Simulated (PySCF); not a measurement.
**AsH3 (arsine): BLYP/cc-pVTZ**

What is the vertical singlet–triplet gap of AsH3 (arsine) at BLYP/cc-pVTZ? 

The calculation is run with PySCF 2.14.0.

1 further run of the same task is left out (set aside as unsound or not needed). Runs told in other sessions of the task aren't counted.

**What was measured.**

NIST CCCBDB quotes, for the gas: dipole moment 0.2 D.

The results are compared with them further down.

## (1) The structure to begin with

AsH3: 4 atoms, total charge 0, spin state singlet. SMILES: `[AsH3]`. Geometry: relaxed at PBE0-D4/def2-TZVP.

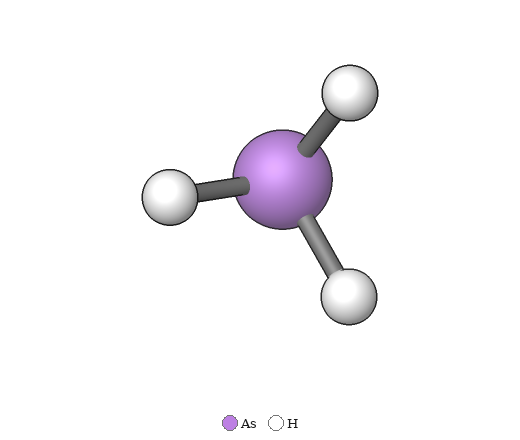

The structure, seen from a chosen angle (arsenic purple, hydrogen white).

## (2) The energy at BLYP/cc-pVTZ

input.xyz

```xyz
4
AsH3
As    -0.215800     0.487600    -0.346000
H      0.349900     0.630300     1.059400
H     -1.068000    -0.705500     0.061100
H      0.933900    -0.412500    -0.774500
```

job.py

```python
# [AsH3]
from pyscf import gto, dft

mol = gto.M(
    atom='input.xyz',
    verbose=4,
    max_memory=1860,
    basis='cc-pvtz',
)

myscf = dft.RKS(mol, xc='blyp')
myscf.grids.level = 5
myscf.conv_tol = 1e-10
myscf.kernel()
if not myscf.converged:
    myscf = myscf.newton().run(myscf.mo_coeff, myscf.mo_occ)

energy = myscf.e_tot
print('E = %.10f Eh' % energy)
```

Started as:

```bash
$ OMP_NUM_THREADS=1 python job.py
```

Output:

```text
PySCF version 2.14.0

[INPUT] num. atoms = 4
[INPUT] num. electrons = 36
[INPUT] charge = 0
[INPUT] spin (= nelec alpha-beta = 2S) = 0
[INPUT] symmetry False subgroup None
[INPUT] Mole.unit = angstrom
[INPUT] Symbol           X                Y                Z      unit          X                Y                Z       unit  Magmom
[INPUT]  1 As    -0.215800000000   0.487600000000  -0.346000000000 AA   -0.407802897681   0.921430458338  -0.653845239100 Bohr   0.0
[INPUT]  2 H      0.349900000000   0.630300000000   1.059400000000 AA    0.661215170985   1.191094376313   2.001975856364 Bohr   0.0
[INPUT]  3 H     -1.068000000000  -0.705500000000   0.061100000000 AA   -2.018227501035  -1.333201780881   0.115462266211 Bohr   0.0
[INPUT]  4 H      0.933900000000  -0.412500000000  -0.774500000000 AA    1.764815227731  -0.779512026383  -1.463592883476 Bohr   0.0

nuclear repulsion = 35.1531779532257
number of shells = 28
number of NR pGTOs = 159
number of NR cGTOs = 85
basis = cc-pvtz
ecp = {}

******** <class 'pyscf.dft.rks.RKS'> ********
method = RKS
initial guess = minao
damping factor = 0
level_shift factor = 0
DIIS = <class 'pyscf.scf.diis.CDIIS'>
diis_start_cycle = 1
diis_space = 8
diis_damp = 0
SCF conv_tol = 1e-10
SCF conv_tol_grad = None
SCF max_cycles = 50
direct_scf = True
direct_scf_tol = 1e-13
XC library pyscf.dft.libxc version 7.0.0
    S. Lehtola, C. Steigemann, M. J.T. Oliveira, and M. A.L. Marques.,  SoftwareX 7, 1–5 (2018)
XC functionals = blyp
    A. D. Becke.,  Phys. Rev. A 38, 3098 (1988)
    C. Lee, W. Yang, and R. G. Parr.,  Phys. Rev. B 37, 785 (1988)
    B. Miehlich, A. Savin, H. Stoll, and H. Preuss.,  Chem. Phys. Lett. 157, 200 (1989)
radial grids:
    Treutler-Ahlrichs [JCP 102, 346 (1995); DOI:10.1063/1.469408] (M4) radial grids

becke partition: Becke, JCP 88, 2547 (1988); DOI:10.1063/1.454033
pruning grids: <function nwchem_prune>
grids dens level: 5
symmetrized grids: False
atomic radii adjust function: <function treutler_atomic_radii_adjust>
small_rho_cutoff = 0
Set gradient conv threshold to 1e-05
Initial guess from minao.
tot grids = 115360
init E= -2236.90464032239
  HOMO = -0.282917867262705  LUMO = -0.0355230213009214  gap/eV = 6.73196
cycle= 1 E= -2237.73343302735  delta_E= -0.829  |g|= 0.343  |ddm|=  1.5
  HOMO = -0.230132280635465  LUMO = 0.0008049608462272  gap/eV = 6.28412
cycle= 2 E= -2237.73959341388  delta_E= -0.00616  |g|= 0.256  |ddm|= 0.464
  HOMO = -0.238555977483298  LUMO = -0.00536390590620016  gap/eV = 6.34548
cycle= 3 E= -2237.74484570972  delta_E= -0.00525  |g|= 0.022  |ddm|= 0.178
  HOMO = -0.243590216015251  LUMO = -0.00850539266027931  gap/eV = 6.39698
cycle= 4 E= -2237.74496293683  delta_E= -0.000117  |g|= 0.00536  |ddm|= 0.0281
  HOMO = -0.243153240244821  LUMO = -0.00833210181212544  gap/eV = 6.38981
cycle= 5 E= -2237.74497233693  delta_E= -9.4e-06  |g|= 0.00135  |ddm|= 0.00631
  HOMO = -0.243176080271686  LUMO = -0.00829221081914823  gap/eV = 6.39152
cycle= 6 E= -2237.74497309712  delta_E= -7.6e-07  |g|= 0.000194  |ddm|= 0.00128
  HOMO = -0.243150430618395  LUMO = -0.00828016817589428  gap/eV = 6.39115
cycle= 7 E= -2237.74497310875  delta_E= -1.16e-08  |g|= 4.64e-06  |ddm|= 0.000155
  HOMO = -0.243150362084282  LUMO = -0.00828078294857874  gap/eV = 6.39113
cycle= 8 E= -2237.74497310879  delta_E= -3.87e-11  |g|= 4.69e-07  |ddm|= 9.41e-06
  HOMO = -0.243150412891657  LUMO = -0.00828075105007777  gap/eV = 6.39113
Extra cycle  E= -2237.74497310877  delta_E= 1.09e-11  |g|= 1.75e-07  |ddm|= 1.03e-06
converged SCF energy = -2237.74497310877
E = -2237.7449731088 Eh
```

It took 6.6 s on 1 thread of Arm Neoverse V2, shared host; peak memory 0.4 GiB.

## (3) The triplet

job.py

```python
from pyscf import gto, dft

system = gto.Mole()
system.atom = '''
As    -0.407803     0.921430    -0.653845
H      0.661215     1.191094     2.001976
H     -2.018228    -1.333202     0.115462
H      1.764815    -0.779512    -1.463593
'''
system.unit = 'bohr'
system.max_memory = 1860
system.charge = 0
system.spin = 2
system.basis = 'cc-pvtz'
system.verbose = 3
system.build()

myscf = dft.UKS(system, xc='blyp')
myscf.conv_tol = 1e-10
myscf.grids.level = 5
myscf.kernel()
if not myscf.converged:
    myscf = myscf.newton().run(myscf.mo_coeff, myscf.mo_occ)

etot = myscf.e_tot
print('Final energy', etot)
```

Started as:

```bash
$ OMP_NUM_THREADS=1 python job.py
```

Output:

```text
WARN: HOMO -0.0355230051148407 >= LUMO -0.282917845936739

WARN: HOMO -0.0493826482686973 >= LUMO -0.266358930303582

WARN: HOMO -0.0417891523204466 >= LUMO -0.243625865163554

WARN: HOMO -0.0417525218057822 >= LUMO -0.248614183504674

WARN: HOMO -0.0440280759392136 >= LUMO -0.250465883344338

WARN: HOMO -0.0446517036101476 >= LUMO -0.250826409751208

WARN: HOMO -0.0444405207709457 >= LUMO -0.249364407396388

WARN: HOMO -0.0461025433481081 >= LUMO -0.250171271671506

WARN: HOMO -0.0461718723908104 >= LUMO -0.249874451501271

WARN: HOMO -0.0461595173275935 >= LUMO -0.249824928172907

WARN: HOMO -0.0461638096184025 >= LUMO -0.249828579791932

WARN: HOMO -0.0461695005964859 >= LUMO -0.249827446949374

WARN: HOMO -0.0461585611033879 >= LUMO -0.249829126145352

WARN: HOMO -0.0461757218990559 >= LUMO -0.249833641654717

WARN: HOMO -0.0461718136873479 >= LUMO -0.249827320920541

WARN: HOMO -0.0461809098368597 >= LUMO -0.249840873164772

WARN: HOMO -0.0461837208660389 >= LUMO -0.249842114634626

WARN: HOMO -0.0461756376030742 >= LUMO -0.249836762417032

WARN: HOMO -0.0461773735738236 >= LUMO -0.249838888813961

WARN: HOMO -0.0461775985684998 >= LUMO -0.249838881170857

WARN: HOMO -0.0461776050766121 >= LUMO -0.249838969126322

WARN: HOMO -0.0461775651001863 >= LUMO -0.249838887832983

converged SCF energy = -2237.52541994605  <S^2> = 2.0033896  2S+1 = 3.0022589
Final energy -2237.5254199460505
```

Wall time 22 s (1 thread of Arm Neoverse V2, shared host); peak memory 0.42 GiB.

## (4) Summary of results

At BLYP/cc-pVTZ:

| quantity | value |
| --- | --- |
| singlet: total energy | -2237.74497 Eh |
| singlet: dipole moment | 0.24 D |
| singlet: HOMO energy | -6.62 eV |
| singlet: LUMO energy | -0.23 eV |
| singlet: HOMO–LUMO gap | 6.39 eV |
| triplet: total energy | -2237.52542 Eh |
| triplet: dipole moment | 0.15 D |
| triplet: HOMO energy (highest over α and β) | -1.26 eV |
| triplet: ⟨S²⟩ | 2.003 |
| vertical energy of the triplet above the singlet | 5.974 eV |

In words: At this shape the triplet lies 5.97 eV (576 kJ/mol) above the singlet. At BLYP/cc-pVTZ: The measured dipole moment is 0.20 D (NIST CCCBDB); the computed value is 0.04 D (19 %) too high. Mulliken charges (triplet) run from -0.05 on H2 to +0.08 on As1; they depend strongly on the basis.
